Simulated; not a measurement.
# SiS+ (doublet): PBE, BLYP, r2SCAN, B97M-V, PBE0, B3LYP, wB97M-V, B2PLYP over vertical gaps between states, def2-QZVPP

How well do these functionals follow the top wave-function level for SiS+ (doublet) over vertical gaps between states?

Computed with an electronic-structure code, Gaussian basis. Level: def2-QZVPP, all electrons in the functionals, frozen cores in the correlation of double hybrids and RPA.

Plan: PBE, BLYP, r2SCAN, B97M-V, PBE0, B3LYP, wB97M-V, B2PLYP, at charge 1, doublet; charge 1, quartet.

**1. The geometry**

The geometry is a PBE0/def2-TZVP stationary point (not a proven minimum).

2 atoms, charge 1, spin multiplicity 2.

Atoms are counted from 1 here; the program's logs count them from 0.

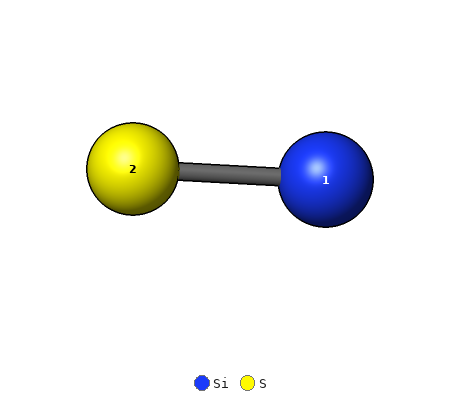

The structure; silicon blue, sulfur yellow; atoms are numbered from 1 in the order of the file.

Geometry (Å):

```xyz
2

Si    0.0000    0.0000    0.0000
S     0.0000    0.0000    2.0712
```

No dispersion term is added; B97M-V, wB97M-V hold VV10 nonlocal correlation. B3LYP takes the VWN-RPA correlation.

The geometry shown and the zero of energy belong to the point charge 1, doublet. The yardstick, UCCSD(T), and other wave-function levels (R restricted, U unrestricted, valence and pair active spaces) come from earlier runs.

**2. PBE, charge 1, doublet**

Contents of in.yaml:

```yaml
crystal:
  periodic: [false, false, false]
  atoms:
    - {symbol: Si, position_ang: [0.000000, 0.000000, 0.000000]}
    - {symbol: S, position_ang: [0.000000, 0.000000, 2.071200]}
basis:
  gaussian: {orbitals: "def2-QZVPP.json"}
total_charge: 1
magnetization: {spin_polarized: true, initial_magnetization: 1}
hamiltonian: {xc: {name: PBE}}
output: {orbitals: {seedname: orbitals}}
```

The run is started by

```console
$ dft run in.yaml --threads 1 --pin off --events-out ev --progress --plain --max-ram 2393MiB
```

The program printed:

```text
Functional definition: PBE
  name "PBE"
  cite "Perdew, Burke & Ernzerhof, Phys. Rev. Lett. 77, 3865 (1996) doi:10.1103/PhysRevLett.77.3865"
  parent pbe
  parameter kappa = 0.804
  parameter beta = 0.06672455060314922
  exchange = pbe_x(kappa = kappa, mu = beta*pi^2/3)
  correlation = pbe_c(beta = beta)
677 factors; their error is unknown
mean field evaluation 1: about -18684.2561 eV, gradient 4.0e1 eV
mean field evaluation 2: about -18570.5383 eV, gradient 1.1e2 eV
mean field evaluation 4: about -18690.6060 eV, gradient 2.5e1 eV
mean field evaluation 8: about -18695.3931 eV, gradient 1.9e-1 eV
mean field evaluation 16: about -18695.3888 eV, gradient 3.6e-5 eV
mean field evaluation 32: about -18694.4694 eV, gradient 9.9e0 eV
mean field evaluation 64: about -18695.3642 eV, gradient 3.2e-1 eV
mean field -18695.38878016 eV, -687.0428654811 hartree, gradient 7.7e-6 eV, S^2 0.754995; 7 other end points of the search recorded, 0 dependent functions left out
reference -18695.38881322 eV, -687.0428666963 hartree; 15, 14 occupied and 125, 126 virtual orbitals, 677 factors
Total energy: -18695.38881322 eV, -687.0428666963 hartree
```

Run time: 15 s. Hardware: 1 thread of AMD EPYC 7R43, shared host; peak memory 0.27 GiB.

From the report: ⟨S²⟩ of the determinant 0.755 (pure doublet: 0.75).

**3. PBE, charge 1, quartet**

in.yaml, as its differences from that of step 2:

```diff
@@ -8,3 +8,3 @@
 total_charge: 1
-magnetization: {spin_polarized: true, initial_magnetization: 1}
+magnetization: {spin_polarized: true, initial_magnetization: 3}
 hamiltonian: {xc: {name: PBE}}
```

The command is unchanged.

The program printed:

```text
Functional definition: PBE
  name "PBE"
  cite "Perdew, Burke & Ernzerhof, Phys. Rev. Lett. 77, 3865 (1996) doi:10.1103/PhysRevLett.77.3865"
  parent pbe
  parameter kappa = 0.804
  parameter beta = 0.06672455060314922
  exchange = pbe_x(kappa = kappa, mu = beta*pi^2/3)
  correlation = pbe_c(beta = beta)
677 factors; their error is unknown
mean field evaluation 1: about -18688.1543 eV, gradient 2.6e1 eV
mean field evaluation 2: about -18666.0469 eV, gradient 5.6e1 eV
mean field evaluation 4: about -18691.9872 eV, gradient 9.9e0 eV
mean field evaluation 8: about -18692.6098 eV, gradient 9.4e-2 eV
mean field evaluation 16: about -18692.6099 eV, gradient 5.7e-5 eV
mean field evaluation 32: about -18692.2791 eV, gradient 6.6e0 eV
mean field evaluation 64: about -18691.7766 eV, gradient 1.3e0 eV
mean field -18692.60991694 eV, -686.9407441415 hartree, gradient 2.4e-5 eV, S^2 3.756730; 11 other end points of the search recorded, 0 dependent functions left out
reference -18692.60995635 eV, -686.9407455896 hartree; 16, 13 occupied and 124, 127 virtual orbitals, 677 factors
Total energy: -18692.60995635 eV, -686.9407455896 hartree
```

It took 15 s on 1 thread of AMD EPYC 7R43, shared host; peak memory 0.27 GiB.

From the report: ⟨S²⟩ of the determinant 3.757 (pure quartet: 3.75).

From charge 1, doublet: +2.779 eV.

**4. BLYP, charge 1, doublet**

in.yaml, as its differences from that of step 3:

```diff
@@ -8,4 +8,3 @@
 total_charge: 1
-magnetization: {spin_polarized: true, initial_magnetization: 3}
-hamiltonian: {xc: {name: PBE}}
-output: {orbitals: {seedname: orbitals}}
+magnetization: {spin_polarized: true, initial_magnetization: 1}
+hamiltonian: {xc: {name: BLYP}}
```

Launched as before.

The program printed:

```text
Functional definition: BLYP
  name "BLYP"
  cite "Becke, Phys. Rev. A 38, 3098 (1988) doi:10.1103/PhysRevA.38.3098"
  cite "Lee, Yang & Parr, Phys. Rev. B 37, 785 (1988) doi:10.1103/PhysRevB.37.785"
  parameter beta = 0.0042
  parameter a = 0.04918
  parameter b = 0.132
  parameter c = 0.2533
  parameter d = 0.349
  exchange = b88_x(beta = beta)
  correlation = lyp_c(a = a, b = b, c = c, d = d)
677 factors; their error is unknown
mean field evaluation 1: about -18692.7162 eV, gradient 4.2e1 eV
mean field evaluation 2: about -18574.8491 eV, gradient 1.1e2 eV
mean field evaluation 4: about -18699.3656 eV, gradient 2.6e1 eV
mean field evaluation 8: about -18704.5142 eV, gradient 2.0e-1 eV
mean field evaluation 16: about -18704.5105 eV, gradient 3.8e-5 eV
mean field evaluation 32: about -18703.5768 eV, gradient 9.7e0 eV
mean field evaluation 64: about -18704.5105 eV, gradient 4.2e-6 eV
mean field -18704.51048623 eV, -687.3780819963 hartree, gradient 5.7e-6 eV, S^2 0.753994; 7 other end points of the search recorded, 0 dependent functions left out
reference -18704.51073883 eV, -687.3780912792 hartree; 15, 14 occupied and 125, 126 virtual orbitals, 677 factors
Total energy: -18704.51073883 eV, -687.3780912792 hartree
```

Wall time 18 s (1 thread of AMD EPYC 7R43, shared host); peak memory 0.26 GiB.

From the report: ⟨S²⟩ of the determinant 0.754 (pure doublet: 0.75).

**5. BLYP, charge 1, quartet**

in.yaml, as its differences from that of step 4:

```diff
@@ -8,3 +8,3 @@
 total_charge: 1
-magnetization: {spin_polarized: true, initial_magnetization: 1}
+magnetization: {spin_polarized: true, initial_magnetization: 3}
 hamiltonian: {xc: {name: BLYP}}
```

Launched as before.

The program printed:

```text
Functional definition: BLYP
  name "BLYP"
  cite "Becke, Phys. Rev. A 38, 3098 (1988) doi:10.1103/PhysRevA.38.3098"
  cite "Lee, Yang & Parr, Phys. Rev. B 37, 785 (1988) doi:10.1103/PhysRevB.37.785"
  parameter beta = 0.0042
  parameter a = 0.04918
  parameter b = 0.132
  parameter c = 0.2533
  parameter d = 0.349
  exchange = b88_x(beta = beta)
  correlation = lyp_c(a = a, b = b, c = c, d = d)
677 factors; their error is unknown
mean field evaluation 1: about -18696.9145 eV, gradient 2.7e1 eV
mean field evaluation 2: about -18674.0839 eV, gradient 5.7e1 eV
mean field evaluation 4: about -18700.8481 eV, gradient 1.0e1 eV
mean field evaluation 8: about -18701.5553 eV, gradient 9.2e-2 eV
mean field evaluation 16: about -18701.5553 eV, gradient 5.9e-5 eV
mean field evaluation 32: about -18699.6247 eV, gradient 1.2e1 eV
mean field evaluation 64: about -18700.7925 eV, gradient 1.3e0 eV
mean field -18701.55534748 eV, -687.2694826503 hartree, gradient 2.7e-5 eV, S^2 3.754992; 11 other end points of the search recorded, 0 dependent functions left out
reference -18701.55560813 eV, -687.2694922293 hartree; 16, 13 occupied and 124, 127 virtual orbitals, 677 factors
Total energy: -18701.55560813 eV, -687.2694922293 hartree
```

Run time: 16 s. Hardware: 1 thread of AMD EPYC 7R43, shared host; peak memory 0.26 GiB.

From the report: ⟨S²⟩ of the determinant 3.755 (pure quartet: 3.75).

From charge 1, doublet: +2.955 eV.

**6. r2SCAN, charge 1, doublet**

in.yaml, as its differences from that of step 5:

```diff
@@ -8,3 +8,3 @@
 total_charge: 1
-magnetization: {spin_polarized: true, initial_magnetization: 3}
-hamiltonian: {xc: {name: BLYP}}
+magnetization: {spin_polarized: true, initial_magnetization: 1}
+hamiltonian: {xc: {name: r2SCAN}}
```

Same command.

The program printed:

```text
Functional definition: r2SCAN
  name "r2SCAN"
  cite "Furness, Kaplan, Ning, Perdew & Sun, J. Phys. Chem. Lett. 11, 8208 (2020) doi:10.1021/acs.jpclett.0c02405"
  cite "Furness, Kaplan, Ning, Perdew & Sun, J. Phys. Chem. Lett. 11, 9248 (2020) doi:10.1021/acs.jpclett.0c03077"
  parent r2scan
  parameter k0 = 0.174
  parameter k1 = 0.065
  parameter a1 = 4.9479
  exchange = r2scan_x(k0 = k0, k1 = k1, a1 = a1)
  correlation = r2scan_c
677 factors; their error is unknown
mean field evaluation 1: about -18692.4088 eV, gradient 3.8e1 eV
mean field evaluation 2: about -18594.0983 eV, gradient 1.0e2 eV
mean field evaluation 4: about -18699.7122 eV, gradient 1.9e1 eV
mean field evaluation 8: about -18702.0821 eV, gradient 1.5e-1 eV
mean field evaluation 16: about -18702.0766 eV, gradient 1.9e-3 eV
mean field evaluation 32: about -18702.2963 eV, gradient 1.8e-1 eV
mean field evaluation 64: about -18701.5400 eV, gradient 9.5e0 eV
mean field evaluation 96: about -18702.2843 eV, gradient 6.4e-1 eV
mean field -18702.29960439 eV, -687.2968335874 hartree, gradient 5.9e-7 eV, S^2 0.759592; 7 other end points of the search recorded, 0 dependent functions left out
reference -18702.29961746 eV, -687.2968340676 hartree; 15, 14 occupied and 125, 126 virtual orbitals, 677 factors
Total energy: -18702.29961746 eV, -687.2968340676 hartree
```

It took 49 s on 1 thread of AMD EPYC 7R43, shared host; peak memory 0.29 GiB.

From the report: ⟨S²⟩ of the determinant 0.760 (pure doublet: 0.75).

**7. r2SCAN, charge 1, quartet**

in.yaml, as its differences from that of step 6:

```diff
@@ -8,3 +8,3 @@
 total_charge: 1
-magnetization: {spin_polarized: true, initial_magnetization: 1}
+magnetization: {spin_polarized: true, initial_magnetization: 3}
 hamiltonian: {xc: {name: r2SCAN}}
```

The command is unchanged.

The program printed:

```text
Functional definition: r2SCAN
  name "r2SCAN"
  cite "Furness, Kaplan, Ning, Perdew & Sun, J. Phys. Chem. Lett. 11, 8208 (2020) doi:10.1021/acs.jpclett.0c02405"
  cite "Furness, Kaplan, Ning, Perdew & Sun, J. Phys. Chem. Lett. 11, 9248 (2020) doi:10.1021/acs.jpclett.0c03077"
  parent r2scan
  parameter k0 = 0.174
  parameter k1 = 0.065
  parameter a1 = 4.9479
  exchange = r2scan_x(k0 = k0, k1 = k1, a1 = a1)
  correlation = r2scan_c
677 factors; their error is unknown
mean field evaluation 1: about -18695.8446 eV, gradient 2.4e1 eV
mean field evaluation 2: about -18677.7013 eV, gradient 5.0e1 eV
mean field evaluation 4: about -18699.0680 eV, gradient 9.6e0 eV
mean field evaluation 8: about -18699.7188 eV, gradient 1.3e-1 eV
mean field evaluation 16: about -18699.7130 eV, gradient 9.3e-4 eV
mean field evaluation 32: about -18697.4161 eV, gradient 1.2e1 eV
mean field evaluation 64: about -18699.6227 eV, gradient 1.2e0 eV
mean field evaluation 96: about -18699.2822 eV, gradient 3.0e-1 eV
mean field -18699.71295958 eV, -687.2017761439 hartree, gradient 4.1e-5 eV, S^2 3.763048; 12 other end points of the search recorded, 0 dependent functions left out
reference -18699.71297500 eV, -687.2017767106 hartree; 16, 13 occupied and 124, 127 virtual orbitals, 677 factors
Total energy: -18699.71297500 eV, -687.2017767106 hartree
```

Wall time 32 s (1 thread of AMD EPYC 7R43, shared host); peak memory 0.31 GiB.

From the report: ⟨S²⟩ of the determinant 3.763 (pure quartet: 3.75).

From charge 1, doublet: +2.587 eV.

**8. B97M-V, charge 1, doublet**

in.yaml, as its differences from that of step 7:

```diff
@@ -8,3 +8,3 @@
 total_charge: 1
-magnetization: {spin_polarized: true, initial_magnetization: 3}
-hamiltonian: {xc: {name: r2SCAN}}
+magnetization: {spin_polarized: true, initial_magnetization: 1}
+hamiltonian: {xc: {name: B97M-V}}
```

The command is unchanged.

The program printed:

```text
Functional definition: B97M-V
  name "B97M-V"
  cite "Mardirossian & Head-Gordon, J. Chem. Phys. 142, 074111 (2015) doi:10.1063/1.4907719"
  cite "Becke, J. Chem. Phys. 107, 8554 (1997) doi:10.1063/1.475007"
  cite "Vydrov & Van Voorhis, J. Chem. Phys. 133, 244103 (2010) doi:10.1063/1.3521275"
  # Of w^i u^j: cxij and so on, Table III.
  parameter cx00 = 1.000
  parameter cx01 = 1.308
  parameter cx02 = 1.901
  parameter cx10 = 0.416
  parameter cx11 = 3.070
  parameter css00 = 1.000
  parameter css02 = -1.855
  parameter css10 = -5.668
  parameter css32 = -20.497
  parameter css42 = -20.364
  parameter cos00 = 1.000
  parameter cos01 = 1.573
  parameter cos03 = -6.298
  parameter cos10 = 2.535
  parameter cos32 = -6.427
  parameter b = 6.0
  parameter c = 0.01
  gx(w, u) = cx00 + cx01*u + cx02*u^2 + (cx10 + cx11*u)*w
  gss(w, u) = css00 + css02*u^2 + css10*w + (css32*w^3 + css42*w^4)*u^2
  gos(w, u) = cos00 + cos01*u + cos03*u^3 + cos10*w + cos32*w^3*u^2
  exchange = spin_sum(e_x_unif_s*gx(b97_w, b97_u_x))
  correlation = spin_sum(e_c_pw_mod_same_spin*gss(b97_w, b97_u_same))
      + integral(e_c_pw_mod_opposite_spin*gos(b97_w_opposite, b97_u_opposite)) + vv10(b, c)
677 factors; their error is unknown
mean field evaluation 1: about -18689.0084 eV, gradient 3.7e1 eV
mean field evaluation 2: about -18587.0904 eV, gradient 1.0e2 eV
mean field evaluation 4: about -18698.4329 eV, gradient 9.0e0 eV
mean field evaluation 8: about -18699.0563 eV, gradient 1.2e-1 eV
mean field evaluation 16: about -18699.0517 eV, gradient 1.7e-4 eV
mean field evaluation 32: about -18698.7939 eV, gradient 6.1e0 eV
mean field evaluation 64: about -18698.6926 eV, gradient 5.0e0 eV
mean field -18699.05174887 eV, -687.1774770985 hartree, gradient 3.6e-6 eV, S^2 0.756792; 6 other end points of the search recorded, 0 dependent functions left out
reference -18699.05179821 eV, -687.1774789118 hartree; 15, 14 occupied and 125, 126 virtual orbitals, 677 factors
Total energy: -18699.05179821 eV, -687.1774789118 hartree
```

Run time: 29 s. Hardware: 1 thread of AMD EPYC 7R43, shared host; peak memory 0.31 GiB.

From the report: ⟨S²⟩ of the determinant 0.757 (pure doublet: 0.75).

**9. B97M-V, charge 1, quartet**

in.yaml, as its differences from that of step 8:

```diff
@@ -8,3 +8,3 @@
 total_charge: 1
-magnetization: {spin_polarized: true, initial_magnetization: 1}
+magnetization: {spin_polarized: true, initial_magnetization: 3}
 hamiltonian: {xc: {name: B97M-V}}
```

Same command.

The program printed:

```text
Functional definition: B97M-V
  name "B97M-V"
  cite "Mardirossian & Head-Gordon, J. Chem. Phys. 142, 074111 (2015) doi:10.1063/1.4907719"
  cite "Becke, J. Chem. Phys. 107, 8554 (1997) doi:10.1063/1.475007"
  cite "Vydrov & Van Voorhis, J. Chem. Phys. 133, 244103 (2010) doi:10.1063/1.3521275"
  # Of w^i u^j: cxij and so on, Table III.
  parameter cx00 = 1.000
  parameter cx01 = 1.308
  parameter cx02 = 1.901
  parameter cx10 = 0.416
  parameter cx11 = 3.070
  parameter css00 = 1.000
  parameter css02 = -1.855
  parameter css10 = -5.668
  parameter css32 = -20.497
  parameter css42 = -20.364
  parameter cos00 = 1.000
  parameter cos01 = 1.573
  parameter cos03 = -6.298
  parameter cos10 = 2.535
  parameter cos32 = -6.427
  parameter b = 6.0
  parameter c = 0.01
  gx(w, u) = cx00 + cx01*u + cx02*u^2 + (cx10 + cx11*u)*w
  gss(w, u) = css00 + css02*u^2 + css10*w + (css32*w^3 + css42*w^4)*u^2
  gos(w, u) = cos00 + cos01*u + cos03*u^3 + cos10*w + cos32*w^3*u^2
  exchange = spin_sum(e_x_unif_s*gx(b97_w, b97_u_x))
  correlation = spin_sum(e_c_pw_mod_same_spin*gss(b97_w, b97_u_same))
      + integral(e_c_pw_mod_opposite_spin*gos(b97_w_opposite, b97_u_opposite)) + vv10(b, c)
677 factors; their error is unknown
mean field evaluation 1: about -18692.3803 eV, gradient 2.4e1 eV
mean field evaluation 2: about -18674.4395 eV, gradient 5.0e1 eV
mean field evaluation 4: about -18695.8379 eV, gradient 6.8e0 eV
mean field evaluation 8: about -18696.1305 eV, gradient 9.0e-2 eV
mean field evaluation 16: about -18696.1306 eV, gradient 1.6e-5 eV
mean field evaluation 32: about -18693.9878 eV, gradient 1.3e1 eV
mean field evaluation 64: about -18695.3548 eV, gradient 1.2e0 eV
mean field -18696.13063940 eV, -687.0701283054 hartree, gradient 1.6e-5 eV, S^2 3.757516; 12 other end points of the search recorded, 0 dependent functions left out
reference -18696.13069521 eV, -687.0701303566 hartree; 16, 13 occupied and 124, 127 virtual orbitals, 677 factors
Total energy: -18696.13069521 eV, -687.0701303566 hartree
```

Run time: 45 s. Hardware: 1 thread of AMD EPYC 7R43, shared host; peak memory 0.35 GiB.

From the report: ⟨S²⟩ of the determinant 3.758 (pure quartet: 3.75).

From charge 1, doublet: +2.921 eV.

**10. PBE0, charge 1, doublet**

in.yaml, as its differences from that of step 9:

```diff
@@ -8,3 +8,4 @@
 total_charge: 1
-magnetization: {spin_polarized: true, initial_magnetization: 3}
-hamiltonian: {xc: {name: B97M-V}}
+magnetization: {spin_polarized: true, initial_magnetization: 1}
+hamiltonian: {xc: {name: PBE0}}
+output: {orbitals: {seedname: orbitals}}
```

Same command.

The program printed:

```text
Functional definition: PBE0
  name "PBE0"
  cite "Adamo & Barone, J. Chem. Phys. 110, 6158 (1999) doi:10.1063/1.478522"
  cite "Perdew, Burke & Ernzerhof, Phys. Rev. Lett. 77, 3865 (1996) doi:10.1103/PhysRevLett.77.3865"
  parent pbe
  parameter a = 0.25
  parameter kappa = 0.804
  parameter beta = 0.06672455060314922
  exchange = (1 - a)*pbe_x(kappa = kappa, mu = beta*pi^2/3) + a*exact_x
  correlation = pbe_c(beta = beta)
745 factors; their error is unknown
mean field evaluation 1: about -18687.8734 eV, gradient 3.5e1 eV
mean field evaluation 2: about -18609.7576 eV, gradient 9.7e1 eV
mean field evaluation 4: about -18695.8843 eV, gradient 8.8e0 eV
mean field evaluation 8: about -18696.3719 eV, gradient 6.4e-2 eV
mean field evaluation 16: about -18696.3897 eV, gradient 5.4e-4 eV
mean field evaluation 32: about -18696.7627 eV, gradient 3.9e-3 eV
mean field -18696.76259271 eV, -687.0933521614 hartree, gradient 4.4e-6 eV, S^2 0.756285; 4 other end points of the search recorded, 0 dependent functions left out
reference -18696.76261764 eV, -687.0933530774 hartree; 15, 14 occupied and 125, 126 virtual orbitals, 745 factors
Total energy: -18696.76261764 eV, -687.0933530774 hartree
```

Wall time 21 s (1 thread of AMD EPYC 7R43, shared host); peak memory 0.38 GiB.

From the report: ⟨S²⟩ of the determinant 0.756 (pure doublet: 0.75).

**11. PBE0, charge 1, quartet**

in.yaml, as its differences from that of step 10:

```diff
@@ -8,3 +8,3 @@
 total_charge: 1
-magnetization: {spin_polarized: true, initial_magnetization: 1}
+magnetization: {spin_polarized: true, initial_magnetization: 3}
 hamiltonian: {xc: {name: PBE0}}
```

Launched as before.

The program printed:

```text
Functional definition: PBE0
  name "PBE0"
  cite "Adamo & Barone, J. Chem. Phys. 110, 6158 (1999) doi:10.1063/1.478522"
  cite "Perdew, Burke & Ernzerhof, Phys. Rev. Lett. 77, 3865 (1996) doi:10.1103/PhysRevLett.77.3865"
  parent pbe
  parameter a = 0.25
  parameter kappa = 0.804
  parameter beta = 0.06672455060314922
  exchange = (1 - a)*pbe_x(kappa = kappa, mu = beta*pi^2/3) + a*exact_x
  correlation = pbe_c(beta = beta)
745 factors; their error is unknown
mean field evaluation 1: about -18690.9087 eV, gradient 2.2e1 eV
mean field evaluation 2: about -18684.4743 eV, gradient 3.6e1 eV
mean field evaluation 4: about -18693.5977 eV, gradient 2.9e0 eV
mean field evaluation 8: about -18693.6643 eV, gradient 1.0e-1 eV
mean field evaluation 16: about -18693.6644 eV, gradient 5.3e-5 eV
mean field evaluation 32: about -18693.6644 eV, gradient 9.8e-5 eV
mean field -18694.03675361 eV, -686.9931794221 hartree, gradient 3.1e-5 eV, S^2 3.759589; 5 other end points of the search recorded, 0 dependent functions left out
reference -18694.03678342 eV, -686.9931805173 hartree; 16, 13 occupied and 124, 127 virtual orbitals, 745 factors
Total energy: -18694.03678342 eV, -686.9931805173 hartree
```

Wall time 16 s (1 thread of AMD EPYC 7R43, shared host); peak memory 0.29 GiB.

From the report: ⟨S²⟩ of the determinant 3.760 (pure quartet: 3.75).

From charge 1, doublet: +2.726 eV.

**12. B3LYP, charge 1, doublet**

in.yaml, as its differences from that of step 11:

```diff
@@ -8,4 +8,3 @@
 total_charge: 1
-magnetization: {spin_polarized: true, initial_magnetization: 3}
-hamiltonian: {xc: {name: PBE0}}
-output: {orbitals: {seedname: orbitals}}
+magnetization: {spin_polarized: true, initial_magnetization: 1}
+hamiltonian: {xc: {name: B3LYP}}
```

Same command.

The program printed:

```text
Functional definition: B3LYP
  name "B3LYP"
  cite "Stephens, Devlin, Chabalowski & Frisch, J. Phys. Chem. 98, 11623 (1994) doi:10.1021/j100096a001"
  cite "Becke, Phys. Rev. A 38, 3098 (1988) doi:10.1103/PhysRevA.38.3098"
  cite "Lee, Yang & Parr, Phys. Rev. B 37, 785 (1988) doi:10.1103/PhysRevB.37.785"
  cite "Vosko, Wilk & Nusair, Can. J. Phys. 58, 1200 (1980) doi:10.1139/p80-159"
  parameter a0 = 0.2
  parameter ax = 0.72
  parameter ac = 0.81
  exchange = (1 - a0 - ax)*slater_x + ax*b88_x + a0*exact_x
  correlation = (1 - ac)*vwn_rpa_c + ac*lyp_c
715 factors; their error is unknown
mean field evaluation 1: about -18695.2348 eV, gradient 3.7e1 eV
mean field evaluation 2: about -18605.9014 eV, gradient 1.0e2 eV
mean field evaluation 4: about -18703.7276 eV, gradient 1.2e1 eV
mean field evaluation 8: about -18704.6277 eV, gradient 1.3e-1 eV
mean field evaluation 16: about -18704.6418 eV, gradient 2.7e-3 eV
mean field evaluation 32: about -18705.0129 eV, gradient 1.3e-1 eV
mean field evaluation 64: about -18705.0132 eV, gradient 2.7e-6 eV
mean field -18705.01320885 eV, -687.3965567120 hartree, gradient 3.8e-6 eV, S^2 0.754757; 5 other end points of the search recorded, 0 dependent functions left out
reference -18705.01339792 eV, -687.3965636601 hartree; 15, 14 occupied and 125, 126 virtual orbitals, 715 factors
Total energy: -18705.01339792 eV, -687.3965636601 hartree
```

Wall time 24 s (1 thread of AMD EPYC 7R43, shared host); peak memory 0.37 GiB.

From the report: ⟨S²⟩ of the determinant 0.755 (pure doublet: 0.75).

[end of part 1 of 2]
